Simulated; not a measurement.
# H₆N₂OSi: one molecule under many settings

How do the results and run time of H₆N₂OSi respond when the settings are drawn wide?

Method: the settings change from run to run; program: unnamed code, Gaussian basis.

## Step 1: The geometry

An earlier PBE0-D4 in a triple-zeta def2 set relaxation fixed the geometry.

SMILES `N[SiH](N)O`, 10 atoms, charge 0, spin multiplicity 1.

Atoms are counted from 1 here; the program's logs count them from 0.

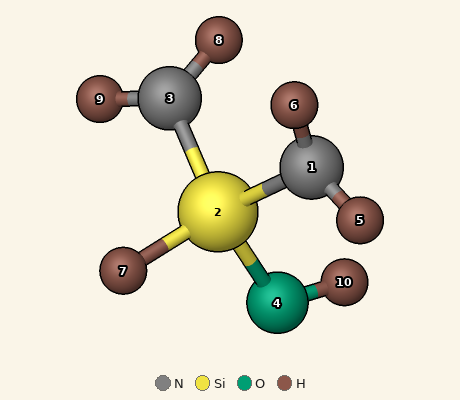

The structure; nitrogen grey, silicon yellow, oxygen teal, hydrogen brown; atoms are numbered from 1 in the order of the file.

## Step 2: wB97M-V/cc-pVTZ-DK

Set apart from the defaults: high accuracy.

Contents of in.yaml:

```yaml
crystal:
  periodic: [false, false, false]
  atoms:
    - {symbol: N, position_ang: [-0.775535, 1.215480, -0.137810]}
    - {symbol: Si, position_ang: [0.492311, 0.085704, 0.087115]}
    - {symbol: N, position_ang: [-0.248621, -1.249752, 0.847387]}
    - {symbol: O, position_ang: [1.206673, -0.118292, -1.384198]}
    - {symbol: H, position_ang: [-0.620723, 2.036293, -0.700217]}
    - {symbol: H, position_ang: [-1.413152, 1.405270, 0.618246]}
    - {symbol: H, position_ang: [1.642698, 0.459522, 0.943974]}
    - {symbol: H, position_ang: [-1.123508, -1.625046, 0.519727]}
    - {symbol: H, position_ang: [0.302266, -1.942947, 1.325325]}
    - {symbol: H, position_ang: [0.620792, -0.317431, -2.116650]}
basis:
  gaussian: {orbitals: cc-pVTZ-DK}
hamiltonian: {xc: {name: wB97M-V}}
accuracy: high
```

Command:

```console
$ dft run in.yaml --threads 2 --pin off --events-out ev --progress --plain --max-ram 32768MiB --backend cpu
```

The log of the run (excerpt; [...] marks lines left out):

```text
Functional definition: wB97M-V
  name "wB97M-V"
  cite "Mardirossian & Head-Gordon, J. Chem. Phys. 144, 214110 (2016) doi:10.1063/1.4952647"
  cite "Becke, J. Chem. Phys. 107, 8554 (1997) doi:10.1063/1.475007"
  cite "Vydrov & Van Voorhis, J. Chem. Phys. 133, 244103 (2010) doi:10.1063/1.3521275"
  # Of w^i u^j: cxij and so on, Table III.
[...]
  gx(w, u) = 1 - cx + cx01*u + cx10*w
  gss(w, u) = css00 + css04*u^4 + css10*w + css20*w^2 + css43*w^4*u^3
  gos(w, u) = cos00 + cos10*w + (cos20 + cos21*u)*w^2 + (cos60 + cos61*u)*w^6
[...]
      + integral(e_c_pw_mod_opposite_spin*gos(b97_w_opposite, b97_u_opposite)) + vv10(b, c)
3721 factors; integrals over basis functions are off by at most 1.9e-8 eV
433 factors; integrals over basis functions are off by at most 2.4e-9 eV
[...]
mean field -13024.91817173 eV, -478.6569142044 hartree, gradient 3.8e-8 eV, S^2 0.000000; 0 other end points of the search recorded, 0 dependent functions left out
reference -13024.91817692 eV, -478.6569143953 hartree; 21, 21 occupied and 187, 187 virtual orbitals, 3721 factors
Total energy: -13024.91817692 eV, -478.6569143953 hartree
Relativity: scalar
```

Wall time 69 s (2 threads, shared host); peak memory 1.6 GiB.

## Step 3: PBE0-DH/def2-TZVPP

Options: atoms shaken by 0.08 Å, the search for lower states set to off.

Contents of in.yaml:

```yaml
crystal:
  periodic: [false, false, false]
  atoms:
    - {symbol: N, position_ang: [-0.719314, 1.189160, -0.172545]}
    - {symbol: Si, position_ang: [0.648146, 0.219185, -0.034113]}
    - {symbol: N, position_ang: [-0.286400, -1.324178, 0.662047]}
    - {symbol: O, position_ang: [1.220209, -0.172833, -1.384679]}
    - {symbol: H, position_ang: [-0.610265, 2.028572, -0.647652]}
    - {symbol: H, position_ang: [-1.317143, 1.497023, 0.556424]}
    - {symbol: H, position_ang: [1.661262, 0.444409, 0.949082]}
    - {symbol: H, position_ang: [-1.292438, -1.599746, 0.592190]}
    - {symbol: H, position_ang: [0.163067, -1.950689, 1.256235]}
    - {symbol: H, position_ang: [0.631607, -0.298984, -2.119871]}
basis:
  gaussian: {orbitals: def2-TZVPP}
hamiltonian: {xc: {name: PBE0-DH}}
scf: {lower_state_search: off}
output: {forces: true}
```

The command is unchanged.

The log of the run (excerpt; [...] marks lines left out):

```text
Functional definition: PBE0-DH
  name "PBE0-DH"
  cite "Brémond & Adamo, J. Chem. Phys. 135, 024106 (2011) doi:10.1063/1.3604569"
  cite "Perdew, Burke & Ernzerhof, Phys. Rev. Lett. 77, 3865 (1996) doi:10.1103/PhysRevLett.77.3865"
[...]
1285 factors; integrals over basis functions are off by at most 1.0e-3 eV
[...]
mean field -12994.28023906 eV, -477.5309909458 hartree, gradient 2.9e-6 eV, S^2 0.000000; 0 other end points of the search recorded, 0 dependent functions left out
8 core orbitals not correlated: weight in the atoms' cores, before any rotation towards them, 1.000 or more for the frozen orbitals, at most 0.000 for the correlated occupied ones
reference -12994.28025837 eV, -477.5309916558 hartree; 13, 13 occupied and 198, 198 virtual orbitals, 1285 factors
second order -26.15430042 eV of doubles, -0.00000000 eV of singles
[...]
Atom 1 at     0.648146     0.219185    -0.034113 Å, force    -5.163402    -3.897989     5.465671 eV/Å
Atom 2 at    -0.286400    -1.324178     0.662047 Å, force    -0.410913     2.559942    -1.538798 eV/Å
Atom 3 at     1.220209    -0.172833    -1.384679 Å, force     2.192375    -0.282238    -4.223158 eV/Å
Atom 4 at    -0.610265     2.028572    -0.647652 Å, force     0.473214     1.572533    -1.594830 eV/Å
Atom 5 at    -1.317143     1.497023     0.556424 Å, force    -0.277191    -0.781581     1.016529 eV/Å
Atom 6 at     1.661262     0.444409     0.949082 Å, force     0.825416     0.391345     0.267277 eV/Å
Atom 7 at    -1.292438    -1.599746     0.592190 Å, force     1.722537     0.978254    -0.148039 eV/Å
Atom 8 at     0.163067    -1.950689     1.256235 Å, force     0.859892    -0.950648     0.914649 eV/Å
Atom 9 at     0.631607    -0.298984    -2.119871 Å, force     0.028773    -0.144941    -0.066605 eV/Å
Dipole moment:    -0.181658     0.386801    -0.135677 e Å
Checks for a lower state left out: starts, cluster_reference, orbital_swaps, neighbouring_geometries, increment
```

It took 39 s on 2 threads, shared host; peak memory 0.69 GiB.

Largest force 8.469 eV/Å, dipole 2.15 D.

## Step 4: BHLYP/def2-mTZVPP

This run has charge -1, multiplicity 2, D3(BJ) dispersion.

Contents of in.yaml:

```yaml
crystal:
  periodic: [false, false, false]
  atoms:
    - {symbol: N, position_ang: [-0.775535, 1.215480, -0.137810]}
    - {symbol: Si, position_ang: [0.492311, 0.085704, 0.087115]}
    - {symbol: N, position_ang: [-0.248621, -1.249752, 0.847387]}
    - {symbol: O, position_ang: [1.206673, -0.118292, -1.384198]}
    - {symbol: H, position_ang: [-0.620723, 2.036293, -0.700217]}
    - {symbol: H, position_ang: [-1.413152, 1.405270, 0.618246]}
    - {symbol: H, position_ang: [1.642698, 0.459522, 0.943974]}
    - {symbol: H, position_ang: [-1.123508, -1.625046, 0.519727]}
    - {symbol: H, position_ang: [0.302266, -1.942947, 1.325325]}
    - {symbol: H, position_ang: [0.620792, -0.317431, -2.116650]}
basis:
  gaussian: {orbitals: def2-mTZVPP}
total_charge: -1
magnetization: {spin_polarized: true, initial_magnetization: 1}
hamiltonian: {xc: {name: BHLYP}, dispersion: d3bj}
output: {forces: true}
```

Launched as before.

The log of the run (excerpt; [...] marks lines left out):

```text
Functional definition: BHLYP
  name "BHLYP"
  cite "Becke, J. Chem. Phys. 98, 1372 (1993) doi:10.1063/1.464304"
  cite "Becke, Phys. Rev. A 38, 3098 (1988) doi:10.1103/PhysRevA.38.3098"
  cite "Lee, Yang & Parr, Phys. Rev. B 37, 785 (1988) doi:10.1103/PhysRevB.37.785"
[...]
1150 factors; their error is unknown
[...]
mean field -13001.68582458 eV, -477.8031411940 hartree, gradient 4.9e-6 eV, S^2 0.751268; 4 other end points of the search recorded, 0 dependent functions left out
[...]
reference -13001.68600644 eV, -477.8031478774 hartree; 22, 21 occupied and 107, 108 virtual orbitals, 1150 factors
Total energy: -13001.93599801 eV, -477.8123348983 hartree
Atom 0 at    -0.775535     1.215480    -0.137810 Å, force    -0.601751    -0.314068     0.113574 eV/Å
Atom 1 at     0.492311     0.085704     0.087115 Å, force     0.681729     1.765423    -0.802493 eV/Å
Atom 2 at    -0.248621    -1.249752     0.847387 Å, force    -0.466842    -1.046585     0.552560 eV/Å
Atom 3 at     1.206673    -0.118292    -1.384198 Å, force     0.625880    -0.490524     0.117017 eV/Å
Atom 4 at    -0.620723     2.036293    -0.700217 Å, force     0.248804    -0.186892     0.028639 eV/Å
Atom 5 at    -1.413152     1.405270     0.618246 Å, force    -0.200347     0.087875     0.185943 eV/Å
Atom 6 at     1.642698     0.459522     0.943974 Å, force    -0.005047    -0.417352     0.235724 eV/Å
Atom 7 at    -1.123508    -1.625046     0.519727 Å, force     0.379208     0.186558     0.016228 eV/Å
Atom 8 at     0.302266    -1.942947     1.325325 Å, force    -0.220954     0.387682    -0.260707 eV/Å
Atom 9 at     0.620792    -0.317431    -2.116650 Å, force    -0.440681     0.027884    -0.186485 eV/Å
Dipole moment:    -0.509074    -0.493326     0.276048 e Å
```

Wall time 31 s (2 threads, shared host); peak memory 0.54 GiB.

Largest force 2.056 eV/Å, ⟨S²⟩ 0.751.

## Step 5: BHLYP/6-31G*

Set apart from the defaults: charge +1, multiplicity 2, restricted open-shell orbitals, a grid of angular degree 47, D3(BJ) dispersion, relativity set to scalar.

in.yaml: that of step 4 with these lines changed.

```diff
@@ -14,6 +14,6 @@
 basis:
-  gaussian: {orbitals: def2-mTZVPP}
-total_charge: -1
-magnetization: {spin_polarized: true, initial_magnetization: 1}
-hamiltonian: {xc: {name: BHLYP}, dispersion: d3bj}
+  gaussian: {orbitals: "6-31G*", final_grid: {core_spheres: 20, valence_spheres: 16, degree: 47}}
+total_charge: 1
+magnetization: {spin_polarized: false, initial_magnetization: 1}
+hamiltonian: {xc: {name: BHLYP}, dispersion: d3bj, pseudopotentials: {relativity: scalar}}
 output: {forces: true}
```

Same command.

The log of the run (excerpt; [...] marks lines left out):

```text
Functional definition: BHLYP
  name "BHLYP"
  cite "Becke, J. Chem. Phys. 98, 1372 (1993) doi:10.1063/1.464304"
  cite "Becke, Phys. Rev. A 38, 3098 (1988) doi:10.1103/PhysRevA.38.3098"
  cite "Lee, Yang & Parr, Phys. Rev. B 37, 785 (1988) doi:10.1103/PhysRevB.37.785"
[...]
754 factors; integrals over basis functions are off by at most 8.7e-4 eV
[...]
mean field -13009.57197098 eV, -478.0929517290 hartree, gradient 2.3e-5 eV, S^2 0.750000; 4 other end points of the search recorded, 0 dependent functions left out
[...]
reference -13009.57211177 eV, -478.0929569028 hartree; 21, 20 occupied and 55, 56 virtual orbitals, 754 factors
Total energy: -13009.82210334 eV, -478.1021439237 hartree
Relativity: scalar
Atom 0 at    -0.775535     1.215480    -0.137810 Å, force    -0.959183     2.110986     0.604990 eV/Å
Atom 1 at     0.492311     0.085704     0.087115 Å, force     3.850198    -4.211794    -0.276540 eV/Å
Atom 2 at    -0.248621    -1.249752     0.847387 Å, force    -0.569331     0.930534    -0.332011 eV/Å
Atom 3 at     1.206673    -0.118292    -1.384198 Å, force    -1.119799     0.631905     0.688882 eV/Å
Atom 4 at    -0.620723     2.036293    -0.700217 Å, force    -0.149010     0.384582    -0.571623 eV/Å
Atom 5 at    -1.413152     1.405270     0.618246 Å, force    -0.839654    -0.116380     0.150627 eV/Å
Atom 6 at     1.642698     0.459522     0.943974 Å, force    -0.619494     0.666199    -0.088212 eV/Å
Atom 7 at    -1.123508    -1.625046     0.519727 Å, force     0.045843    -0.214048     0.112168 eV/Å
Atom 8 at     0.302266    -1.942947     1.325325 Å, force     0.059116     0.041021     0.001649 eV/Å
Atom 9 at     0.620792    -0.317431    -2.116650 Å, force     0.301314    -0.223004    -0.289931 eV/Å
Dipole moment:    -0.988647     0.595587     0.084448 e Å
```

Wall time 30 s (2 threads, shared host); peak memory 0.27 GiB.

Largest force 5.713 eV/Å.

## Step 6: PBE/6-31++G**

Options: atoms shaken by 0.15 Å, D3(BJ) dispersion.

Contents of in.yaml:

```yaml
crystal:
  periodic: [false, false, false]
  atoms:
    - {symbol: N, position_ang: [-0.745223, 1.276581, -0.181368]}
    - {symbol: Si, position_ang: [0.443588, 0.101687, -0.154367]}
    - {symbol: N, position_ang: [-0.160462, -1.300333, 0.808569]}
    - {symbol: O, position_ang: [1.247689, -0.057827, -1.492560]}
    - {symbol: H, position_ang: [-0.683364, 2.091252, -0.627447]}
    - {symbol: H, position_ang: [-1.505612, 1.291369, 0.496545]}
    - {symbol: H, position_ang: [1.769416, 0.525259, 1.001169]}
    - {symbol: H, position_ang: [-1.053140, -1.860994, 0.738144]}
    - {symbol: H, position_ang: [0.111493, -1.787667, 1.327907]}
    - {symbol: H, position_ang: [0.438142, -0.442229, -1.825765]}
basis:
  gaussian: {orbitals: "6-31++G**"}
hamiltonian: {xc: {name: PBE}, dispersion: d3bj}
output: {forces: true}
```

Same command.

The log of the run (excerpt; [...] marks lines left out):

```text
Functional definition: PBE
  name "PBE"
  cite "Perdew, Burke & Ernzerhof, Phys. Rev. Lett. 77, 3865 (1996) doi:10.1103/PhysRevLett.77.3865"
  parent pbe
[...]
1167 factors; their error is unknown
[...]
mean field -12990.36040428 eV, -477.3869396746 hartree, gradient 4.0e-5 eV, S^2 0.000000; 0 other end points of the search recorded, 0 dependent functions left out
[...]
reference -12990.36048848 eV, -477.3869427692 hartree; 21, 21 occupied and 95, 95 virtual orbitals, 1167 factors
Total energy: -12990.54531810 eV, -477.3937351322 hartree
Atom 0 at    -0.745223     1.276581    -0.181368 Å, force    -1.933598    -3.586165     2.037060 eV/Å
Atom 1 at     0.443588     0.101687    -0.154367 Å, force     2.295387    -0.180130     9.490157 eV/Å
Atom 2 at    -0.160462    -1.300333     0.808569 Å, force   -12.388643    16.459177   -19.551298 eV/Å
Atom 3 at     1.247689    -0.057827    -1.492560 Å, force     1.523298    -0.225365    -2.503359 eV/Å
Atom 4 at    -0.683364     2.091252    -0.627447 Å, force     0.493695     4.342347    -2.634891 eV/Å
Atom 5 at    -1.505612     1.291369     0.496545 Å, force     0.137634    -0.213398     0.028522 eV/Å
Atom 6 at     1.769416     0.525259     1.001169 Å, force    -1.796701    -0.512028    -1.697183 eV/Å
Atom 7 at    -1.053140    -1.860994     0.738144 Å, force     0.006983     1.532390    -1.221552 eV/Å
Atom 8 at     0.111493    -1.787667     1.327907 Å, force    12.425028   -16.469192    19.031969 eV/Å
Atom 9 at     0.438142    -0.442229    -1.825765 Å, force    -0.763083    -1.147636    -2.979425 eV/Å
Dipole moment:    -0.732327    -0.062391    -0.124552 e Å
```

Run time: 3.3 s. Hardware: 2 threads, shared host.

Largest force 28.401 eV/Å, dipole 3.58 D.

[end of part 1 of 2]
